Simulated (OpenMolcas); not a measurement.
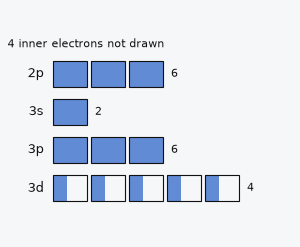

The outer shells of the leading configuration of the lowest level: a box for each of the 2l + 1 orbitals, shaded by the share of the shell that is filled, with the electron count at the right.

**Multiconfigurational calculation for Fe⁴⁺ (part 1 of 2)**

System: Fe⁴⁺, among 6 point charges of −2 e at 1.97 Å, trigonal antiprism (D3d), axial distortion 1.15, whose field is part of the energies.
Method: state-averaged CASSCF, active space 4 electrons in the shell 3d, basis ANO-RCC-VTZP, DKH2 scalar Hamiltonian, spin-orbit coupling by RASSI with atomic mean-field integrals (OpenMolcas).

**Input**
```
&GATEWAY
Coord
1

Fe 0.0 0.0 0.0
Basis=ANO-RCC-VTZP
Group=XYZ
NoMove
AngMom=0.0 0.0 0.0
AMFI
XField
3 Angstrom 0
0.000000 1.754438 0.896017 -2.000000
1.519388 -0.877219 0.896017 -2.000000
1.519388 0.877219 -0.896017 -2.000000
&SEWARD
&RASSCF
FileOrb=start.orb
Symmetry=1
Spin=5
nActEl=4 0 0
Inactive=3 6
Ras2=5 0
CIRoot=5 5 1
SDav=5
CIMx=300
Iter=120 100
PrWF=0.3
OrbListing=Nothing
MaxOrb=0
>>> COPY $Project.JobIph JOB001
&RASSCF
FileOrb=start.orb
Symmetry=1
Spin=3
nActEl=4 0 0
Inactive=3 6
Ras2=5 0
CIRoot=45 45 1
SDav=45
CIMx=300
Iter=120 100
PrWF=0.3
OrbListing=Nothing
MaxOrb=0
>>> COPY $Project.JobIph JOB002
&RASSCF
FileOrb=start.orb
Symmetry=1
Spin=1
nActEl=4 0 0
Inactive=3 6
Ras2=5 0
CIRoot=50 50 1
SDav=50
CIMx=300
Iter=120 100
PrWF=0.3
OrbListing=Nothing
MaxOrb=0
>>> COPY $Project.JobIph JOB003
&RASSI
NrOfJobIphs=3 5 45 50
1 2 3 4 5
1 2 3 4 5 6 7 8 9 10 11 12 13 14 15 16 17 18 19 20 21 22 23 24 25 26 27
28 29 30 31 32 33 34 35 36 37 38 39 40 41 42 43 44 45
1 2 3 4 5 6 7 8 9 10 11 12 13 14 15 16 17 18 19 20 21 22 23 24 25 26 27
28 29 30 31 32 33 34 35 36 37 38 39 40 41 42 43 44 45 46 47 48 49 50
IphNames
JOB001
JOB002
JOB003
EJob
SpinOrbit
DIPRint=1.0
SOCoupling=1000.0
Subsets=2
Property=9
'ANGMOM' 1 'ANGMOM' 2 'ANGMOM' 3 'MLTPL  1' 1 'MLTPL  1' 2 'MLTPL  1' 3
'AMFI' 1 'AMFI' 2 'AMFI' 3
SOProperty=3
'ANGMOM' 1 'ANGMOM' 2 'ANGMOM' 3
```

The file start.orb holds starting orbitals from an earlier step. A driver script formed the levels outside the program, from RASSI's spin-orbit matrix and the active-space energies, averaged over the components of each term or state.

Hardware: 1 CPU thread, shared host.

Launched with:
```bash
OMP_NUM_THREADS=1 MOLCAS_MEM=1689 MOLCAS_PROJECT=a pymolcas a.inp > a.log  # once for each step of the input, in one work folder
```

**Log (extracts)**
```
--- SEWARD ---
Basis set label: FE.ANO-RCC...6S5P3D2F1G.

      Electronic valence basis set:
      ------------------
      Associated Effective Charge  26.000000 au
      Associated Actual Charge     26.000000 au
      Nuclear Model: Point charge

      Shell  nPrim  nBasis  Cartesian Spherical Contaminant
         s      21       6        X
         p      15       5        X
         d      10       3                 X
         f       6       2                 X
         g       4       1                 X
                  Relativistic Douglas-Kroll-Hess integrals:
                    - DKH order of Hamiltonian: 2
                    - DKH order of Properties : 0
                  Atomic mean-field integrals
--- RASSCF ---
Wave function specifications:
      -----------------------------

      Number of closed shell electrons          18
      Number of electrons in active shells       4
      Max number of holes in RAS1 space          0
      Max nr of electrons in RAS3 space          0
      Number of inactive orbitals                9
      Number of active orbitals                  5
      Number of secondary orbitals              45
      Spin quantum number                      2.0
      State symmetry                             1
Orbital specifications:
      -----------------------

      Symmetry species                           1   2
                                                ag  au
      Frozen orbitals                            0   0
      Inactive orbitals                          3   6
      Active orbitals                            5   0
      RAS1 orbitals                              0   0
      RAS2 orbitals                              5   0
      RAS3 orbitals                              0   0
      Secondary orbitals                        22  23
      Deleted orbitals                           0   0
      Number of basis functions                 30  29
      Number of CSFs                             5
      Number of root(s) required                 5
      Iter CI   SX   CI       RASSCF       Energy    max ROT     max BLB   max BLB  Level Ln srch  Step   QN
          iter iter root      energy       change     param      element    value   shift minimum  type update
 Nr of preliminary CI iterations:   1
      Total energies have been shifted. Add                -1000.00 au
        1   1    9    0  -279.80750137    0.00E+00  -2.09E-01*   5  11 2 -6.59E-01*  0.29   0.00    SX    NO
        2   1   10    0  -280.36881158   -5.61E-01*  3.40E-02    6  12 2  2.29E-01*  0.68   0.00    SX    NO
        3   1    9    0  -280.39554058   -2.67E-02* -1.04E-02    3  12 2  2.31E-02*  0.60   0.00    SX    NO
        4   1    8    0  -280.39670313   -1.16E-03*  1.20E-03    6  12 2  1.36E-02*  0.63   0.00    SX    NO
        5   1    7    0  -280.39676446   -6.13E-05* -4.16E-04    3  12 2  1.25E-03*  0.62   0.89    QN   YES
        6   1    6    0  -280.39676813   -3.67E-06* -7.42E-05    6  12 2  2.26E-04*  0.62   1.14    QN   YES
        7   1    5    0  -280.39676823   -9.55E-08* -7.95E-06    6  12 2  3.58E-05   0.62   1.05    QN   YES
        8   1    4    0  -280.39676823   -8.91E-10  -1.72E-06    6   9 2 -6.19E-06   0.62   1.14    QN   YES
      Convergence after  8 iterations
        9   1    4    0  -280.39676823   -2.66E-11  -1.72E-06    5  11 2 -6.33E-07   0.62   1.14    QN   YES
      Natural orbitals and occupation numbers for root  1
      sym 1:   1.000000   1.000000   1.000000   1.000000   0.000000
      Natural orbitals and occupation numbers for root  2
      sym 1:  -0.000000   1.000000   1.000000   1.000000   1.000000
      Natural orbitals and occupation numbers for root  3
      sym 1:   1.000000   1.000000   1.000000   0.000000   1.000000
::    RASSCF root number  1 Total energy:  -1280.40989852
::    RASSCF root number  2 Total energy:  -1280.40989852
::    RASSCF root number  3 Total energy:  -1280.39103360
::    RASSCF root number  4 Total energy:  -1280.39103359
::    RASSCF root number  5 Total energy:  -1280.38197691
--- RASSCF ---
Wave function specifications:
      -----------------------------

      Number of closed shell electrons          18
      Number of electrons in active shells       4
      Max number of holes in RAS1 space          0
      Max nr of electrons in RAS3 space          0
      Number of inactive orbitals                9
      Number of active orbitals                  5
      Number of secondary orbitals              45
      Spin quantum number                      1.0
      State symmetry                             1
Orbital specifications:
      -----------------------

      Symmetry species                           1   2
                                                ag  au
      Frozen orbitals                            0   0
      Inactive orbitals                          3   6
      Active orbitals                            5   0
      RAS1 orbitals                              0   0
      RAS2 orbitals                              5   0
      RAS3 orbitals                              0   0
      Secondary orbitals                        22  23
      Deleted orbitals                           0   0
      Number of basis functions                 30  29
      Number of CSFs                            45
      Number of root(s) required                45
      Iter CI   SX   CI       RASSCF       Energy    max ROT     max BLB   max BLB  Level Ln srch  Step   QN
          iter iter root      energy       change     param      element    value   shift minimum  type update
 Nr of preliminary CI iterations:   1
      Total energies have been shifted. Add                -1000.00 au
        1   1    9    0  -280.20998799    0.00E+00  -9.17E-03    4  12 1 -1.70E-02*  0.62   0.00    SX    NO
        2   1    8    0  -280.21102078   -1.03E-03* -1.03E-03    4  12 2 -1.30E-02*  0.60   0.00    SX    NO
        3   1    8    0  -280.21108436   -6.36E-05* -5.65E-04    6  14 1 -1.05E-03*  0.60   0.00    SX    NO
        4   1    7    0  -280.21108857   -4.21E-06* -6.99E-05    6  10 2 -8.54E-04*  0.60   0.00    SX    NO
        5   1    6    0  -280.21108886   -2.89E-07*  4.30E-05    6  14 1 -7.08E-05   0.60   1.04    QN   YES
        6   1    5    0  -280.21108889   -2.21E-08*  6.22E-06    6  13 2 -7.40E-06   0.60   1.05    QN   YES
        7   1    4    0  -280.21108889   -1.23E-10  -2.19E-06    6   9 1 -1.43E-06   0.60   1.14    QN   YES
      Convergence after  7 iterations
        8   1    4    0  -280.21108889   -5.91E-12  -2.19E-06    4   9 2 -2.46E-07   0.60   1.14    QN   YES
      Natural orbitals and occupation numbers for root  1
      sym 1:   1.001819   0.246946   1.502469   1.001819   0.246946
      Natural orbitals and occupation numbers for root  2
      sym 1:   0.248360   1.007881   0.959890   1.323570   0.460299
      Natural orbitals and occupation numbers for root  3
      sym 1:   1.321955   0.245849   1.018271   0.949998   0.463927
::    RASSCF root number  1 Total energy:  -1280.29005088
::    RASSCF root number  2 Total energy:  -1280.28717064
::    RASSCF root number  3 Total energy:  -1280.28717064
::    RASSCF root number  4 Total energy:  -1280.28263658
::    RASSCF root number  5 Total energy:  -1280.28263657
::    RASSCF root number  6 Total energy:  -1280.28198141
::    RASSCF root number  7 Total energy:  -1280.27754091
::    RASSCF root number  8 Total energy:  -1280.27754091
::    RASSCF root number  9 Total energy:  -1280.27674218
::    RASSCF root number 10 Total energy:  -1280.27247626
::    RASSCF root number 11 Total energy:  -1280.27247626
::    RASSCF root number 12 Total energy:  -1280.27122690
::    RASSCF root number 13 Total energy:  -1280.26362806
::    RASSCF root number 14 Total energy:  -1280.26362806
::    RASSCF root number 15 Total energy:  -1280.26227103
::    RASSCF root number 16 Total energy:  -1280.26049843
::    RASSCF root number 17 Total energy:  -1280.25562843
::    RASSCF root number 18 Total energy:  -1280.25562843
::    RASSCF root number 19 Total energy:  -1280.25253692
::    RASSCF root number 20 Total energy:  -1280.25253692
::    RASSCF root number 21 Total energy:  -1280.24851354
::    RASSCF root number 22 Total energy:  -1280.24847397
::    RASSCF root number 23 Total energy:  -1280.24505459
::    RASSCF root number 24 Total energy:  -1280.24505459
::    RASSCF root number 25 Total energy:  -1280.24175276
::    RASSCF root number 26 Total energy:  -1280.24175276
::    RASSCF root number 27 Total energy:  -1280.24004303
::    RASSCF root number 28 Total energy:  -1280.23675877
::    RASSCF root number 29 Total energy:  -1280.23642712
::    RASSCF root number 30 Total energy:  -1280.23642712
--- RASSCF ---
Wave function specifications:
      -----------------------------

      Number of closed shell electrons          18
      Number of electrons in active shells       4
      Max number of holes in RAS1 space          0
      Max nr of electrons in RAS3 space          0
      Number of inactive orbitals                9
      Number of active orbitals                  5
      Number of secondary orbitals              45
      Spin quantum number                      0.0
      State symmetry                             1
Orbital specifications:
      -----------------------

      Symmetry species                           1   2
                                                ag  au
      Frozen orbitals                            0   0
      Inactive orbitals                          3   6
      Active orbitals                            5   0
      RAS1 orbitals                              0   0
      RAS2 orbitals                              5   0
      RAS3 orbitals                              0   0
      Secondary orbitals                        22  23
      Deleted orbitals                           0   0
      Number of basis functions                 30  29
      Number of CSFs                            50
      Number of root(s) required                50
      Iter CI   SX   CI       RASSCF       Energy    max ROT     max BLB   max BLB  Level Ln srch  Step   QN
          iter iter root      energy       change     param      element    value   shift minimum  type update
 Nr of preliminary CI iterations:   1
      Total energies have been shifted. Add                -1000.00 au
        1   1    9    0  -280.11879795    0.00E+00  -3.97E-03    4  12 1 -7.87E-03*  0.60   0.00    SX    NO
        2   1    8    0  -280.11905385   -2.56E-04* -5.17E-04    4  12 2 -6.53E-03*  0.59   0.00    SX    NO
        3   1    7    0  -280.11906991   -1.61E-05* -2.53E-04    1  12 2 -5.11E-04*  0.59   0.00    SX    NO
        4   1    7    0  -280.11907099   -1.08E-06* -3.98E-05    5  11 2 -4.36E-04*  0.59   0.00    SX    NO
        5   1    6    0  -280.11907107   -7.58E-08* -2.27E-05    2  11 2 -3.35E-05   0.59   1.02    QN   YES
        6   1    5    0  -280.11907107   -6.04E-09   7.29E-06    4  15 2 -4.49E-06   0.59   1.09    QN   YES
      Convergence after  6 iterations
        7   1    5    0  -280.11907107   -8.50E-11   7.29E-06    4  12 2  1.02E-06   0.59   1.09    QN   YES
      Natural orbitals and occupation numbers for root  1
      sym 1:   1.354732   1.354732   0.692202   0.299167   0.299167
      Natural orbitals and occupation numbers for root  2
      sym 1:   1.055962   1.416699   0.256901   0.348198   0.922240
      Natural orbitals and occupation numbers for root  3
      sym 1:   1.394069   1.107511   0.899504   0.325851   0.273066
::    RASSCF root number  1 Total energy:  -1280.22900628
::    RASSCF root number  2 Total energy:  -1280.22859466
::    RASSCF root number  3 Total energy:  -1280.22859465
::    RASSCF root number  4 Total energy:  -1280.22675618
::    RASSCF root number  5 Total energy:  -1280.22675617
::    RASSCF root number  6 Total energy:  -1280.22182074
::    RASSCF root number  7 Total energy:  -1280.22168902
::    RASSCF root number  8 Total energy:  -1280.21639717
::    RASSCF root number  9 Total energy:  -1280.21639717
::    RASSCF root number 10 Total energy:  -1280.21530718
::    RASSCF root number 11 Total energy:  -1280.21530718
::    RASSCF root number 12 Total energy:  -1280.21268367
::    RASSCF root number 13 Total energy:  -1280.20958127
::    RASSCF root number 14 Total energy:  -1280.20958126
::    RASSCF root number 15 Total energy:  -1280.20889183
::    RASSCF root number 16 Total energy:  -1280.20236936
::    RASSCF root number 17 Total energy:  -1280.20236935
::    RASSCF root number 18 Total energy:  -1280.20138560
::    RASSCF root number 19 Total energy:  -1280.19677314
::    RASSCF root number 20 Total energy:  -1280.19677314
::    RASSCF root number 21 Total energy:  -1280.19411807
::    RASSCF root number 22 Total energy:  -1280.19191334
::    RASSCF root number 23 Total energy:  -1280.17669632
::    RASSCF root number 24 Total energy:  -1280.16708647
::    RASSCF root number 25 Total energy:  -1280.16708647
::    RASSCF root number 26 Total energy:  -1280.15517132
::    RASSCF root number 27 Total energy:  -1280.15386109
::    RASSCF root number 28 Total energy:  -1280.15386108
::    RASSCF root number 29 Total energy:  -1280.13216883
::    RASSCF root number 30 Total energy:  -1280.12659391
```

(Continued in part 2.) Outcome of the run: converged.

Cost: the OpenMolcas run behind this needed 28 s (wall time) on one thread (processor not recorded).
